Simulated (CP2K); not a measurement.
# AM1 run of NH3 (ammonia)

What is the vertical singlet–triplet gap of NH3 (ammonia) at AM1? 

Program for the calculation: CP2K 2026.2.

5 further runs of the same task are left out: 2 that didn't finish, 3 set aside as unsound or not needed.

**Measured values to compare with.**

From NIST CCCBDB, for the gas: dipole moment 1.47 D.

The results are compared with them further down.

### Step 1. The molecule

The species is NH3 (4 atoms), meant as a singlet with charge 0. As SMILES, `N`. The coordinates come from a PBE0-D4/def2-TZVP relaxation.

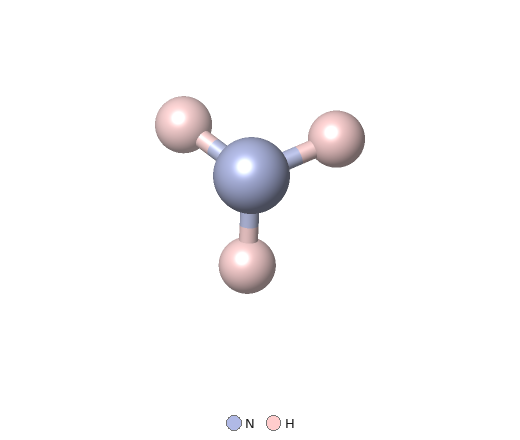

The structure, seen from a chosen angle (nitrogen light blue, hydrogen pink).

### Step 2. A single-point energy at AM1

run.inp reads:

```
&GLOBAL
 PROJECT_NAME run
 RUN_TYPE ENERGY
 PRINT_LEVEL MEDIUM
&END GLOBAL
&FORCE_EVAL
 METHOD QUICKSTEP
 &DFT
  CHARGE 0
  MULTIPLICITY 1
  ! Quickstep
  &QS
   METHOD AM1
   EPS_DEFAULT 1.0E-10
   &SE
    &COULOMB
     CUTOFF [angstrom] 50
     RC_RANGE [angstrom] 0
    &END COULOMB
    &EXCHANGE
     CUTOFF [angstrom] 50
     RC_RANGE [angstrom] 0
    &END EXCHANGE
   &END SE
  &END QS
  ! cluster boundary conditions
  &POISSON
   PERIODIC NONE
   POISSON_SOLVER ANALYTIC
  &END POISSON
  ! SCF settings
  &SCF
   SCF_GUESS ATOMIC
   EPS_SCF 1.0E-07
   MAX_SCF 80
   ADDED_MOS 4
   &DIAGONALIZATION
    ALGORITHM STANDARD
   &END DIAGONALIZATION
   &MIXING
    METHOD DIRECT_P_MIXING
    ALPHA 0.4
   &END MIXING
  &END SCF
  &PRINT
   &MOMENTS
    PERIODIC F
    REFERENCE COM
    MAX_MOMENT 1
   &END MOMENTS
   &MO ON
    ENERGIES T
    OCCUPATION_NUMBERS T
    NDIGITS 6
    &EACH
     QS_SCF 0
    &END EACH
    ADD_LAST NUMERIC
   &END MO
   &HIRSHFELD OFF
   &END HIRSHFELD
  &END PRINT
 &END DFT
 &SUBSYS
  &CELL
   ABC [angstrom] 17.4 16.7 17.5
   PERIODIC NONE
  &END CELL
  &COORD
   N      8.828595     8.573300     8.856940
   H      9.388975     8.022010     9.495190
   H      8.011025     8.021890     8.627100
   H      9.365425     8.678110     8.004810
  &END COORD
 &END SUBSYS
&END FORCE_EVAL
```

Run with:

```
OMP_NUM_THREADS=1 cp2k.psmp -i run.inp > run.out 2>&1
```

What it wrote:

```text
CP2K| version string:                                       CP2K version 2026.2
[...]
 GLOBAL| Method name                                                        CP2K
[...]
 GLOBAL| Run type                                                         ENERGY
[...]
 *** WARNING in qs_environment.F:2210 :: More added MOs requested than     ***
 *** available. The full set of unoccupied MOs will be used. Use           ***
 *** 'ADDED_MOS -1' to always use all available MOs and to get rid of this ***
[...]
                             - Atoms:                                          4
[...]
                             - Spherical basis functions:                      7
[...]
 Number of electrons:                                                          8
[...]
     1 P_Mix/Diag. 0.40E+00    0.0     0.75777881        -6.8393526362 -6.84E+00
[...]
    14 DIIS/Diag.  0.62E-07    0.0     0.00000007        -9.1349849344  2.13E-14
  *** SCF run converged in    14 steps ***
  Core-core repulsion energy [eV]:                            184.46608919840409
  Core Hamiltonian energy [eV]:                              -399.61278491023631
  Two-electron integral energy [eV]:                          -66.85777172326142
  Electronic energy [eV]:                                    -433.04167077186702
  Total energy [eV]:                                         -248.57558157346298
  Atomic reference energy [eV]:                               248.27523653103162
  Heat of formation [kcal/mol]:                                -6.92612176581727
[...]
 SE_DIPOLE| Moment [Debye]         -0.47592927       1.69844283       0.75521504
 SE_DIPOLE| Derivative [a.u.]       0.00000000       0.00000000       0.00000000
 ENERGY| Total FORCE_EVAL ( QS ) energy [hartree]             -9.134984934386985
[...]
```

It took 0.28 s on 1 thread of Arm Neoverse V1, shared host.

### Step 3. The triplet

mol.inp reads:

```
&GLOBAL
  PROJECT_NAME mol
  RUN_TYPE ENERGY
  PRINT_LEVEL MEDIUM
&END

&FORCE_EVAL
  METHOD Quickstep
  &DFT
    CHARGE 0
    MULTIPLICITY 3
    UKS T
    &QS
      METHOD AM1
      EPS_DEFAULT 1.0E-10
      &SE
        &COULOMB
          CUTOFF [angstrom] 50
          RC_RANGE [angstrom] 0
        &END
        &EXCHANGE
          CUTOFF [angstrom] 50
          RC_RANGE [angstrom] 0
        &END
      &END
    &END
    &POISSON
      PERIODIC NONE
      POISSON_SOLVER ANALYTIC
    &END
    &SCF
      SCF_GUESS ATOMIC
      EPS_SCF 1.0E-07
      MAX_SCF 80
      ADDED_MOS 4
      &DIAGONALIZATION
        ALGORITHM STANDARD
      &END
      &MIXING
        METHOD DIRECT_P_MIXING
        ALPHA 0.4
      &END
    &END
    &PRINT
      &MOMENTS
        PERIODIC F
        REFERENCE COM
        MAX_MOMENT 1
      &END
      &MO ON
        ENERGIES T
        OCCUPATION_NUMBERS T
        NDIGITS 6
        &EACH
          QS_SCF 0
        &END
        ADD_LAST NUMERIC
      &END
      &HIRSHFELD OFF
      &END
    &END
  &END
  &SUBSYS
    &CELL
      ABC [angstrom] 17.4 16.7 17.5
      PERIODIC NONE
    &END
    &COORD
      N      8.828595     8.573300     8.856940
      H      9.388975     8.022010     9.495190
      H      8.011025     8.021890     8.627100
      H      9.365425     8.678110     8.004810
    &END
  &END
&END
```

Run with:

```
OMP_NUM_THREADS=1 cp2k.psmp -i mol.inp > mol.out 2>&1
```

What it wrote:

```text
CP2K| version string:                                       CP2K version 2026.2
[...]
 GLOBAL| Method name                                                        CP2K
[...]
 GLOBAL| Run type                                                         ENERGY
[...]
 *** WARNING in qs_environment.F:2210 :: More added MOs requested than     ***
 *** available. The full set of unoccupied MOs will be used. Use           ***
 *** 'ADDED_MOS -1' to always use all available MOs and to get rid of this ***
[...]
                             - Atoms:                                          4
[...]
                             - Spherical basis functions:                      7
[...]
 Number of electrons:                                                          5
[...]
     1 P_Mix/Diag. 0.40E+00    0.0     0.48573527        -6.8393526362 -6.84E+00
[...]
    15 DIIS/Diag.  0.46E-07    0.0     0.00000008        -8.9511230478 -6.77E-13
  *** SCF run converged in    15 steps ***
  Core-core repulsion energy [eV]:                            184.46608919840409
  Core Hamiltonian energy [eV]:                              -376.01986957625627
  Two-electron integral energy [eV]:                         -104.03732964451100
  Electronic energy [eV]:                                    -428.03853439851179
  Total energy [eV]:                                         -243.57244520010769
  Atomic reference energy [eV]:                               248.27523653103162
  Heat of formation [kcal/mol]:                               108.44895302260130
[...]
 SE_DIPOLE| Moment [Debye]          0.06828601      -0.24383962      -0.10832705
 SE_DIPOLE| Derivative [a.u.]       0.00000000       0.00000000       0.00000000
 ENERGY| Total FORCE_EVAL ( QS ) energy [hartree]             -8.951123047768903
[...]
```

Run time: 0.3 s. Hardware: 1 thread of Arm Neoverse V1, shared host.

### Step 4. Summary of results

Level: AM1.

| quantity | value |
| --- | --- |
| singlet: total energy | -9.13498 Eh |
| singlet: dipole moment | 1.92 D |
| singlet: HOMO energy | -10.59 eV |
| singlet: LUMO energy | 4.17 eV |
| singlet: HOMO–LUMO gap | 14.75 eV |
| singlet: heat of formation | -6.9 kcal/mol |
| triplet: total energy | -8.95112 Eh |
| triplet: dipole moment | 0.28 D |
| triplet: HOMO energy (highest over α and β) | -5.33 eV |
| triplet: LUMO energy (lowest over α and β) | -0.69 eV |
| triplet: heat of formation | 108.4 kcal/mol |
| vertical energy of the triplet above the singlet | 5.003 eV |

At this shape the triplet lies 5.00 eV (483 kJ/mol) above the singlet. Experiment gives 1.47 D for the dipole moment (NIST CCCBDB), so the computed value is 0.45 D (31 %) too high.
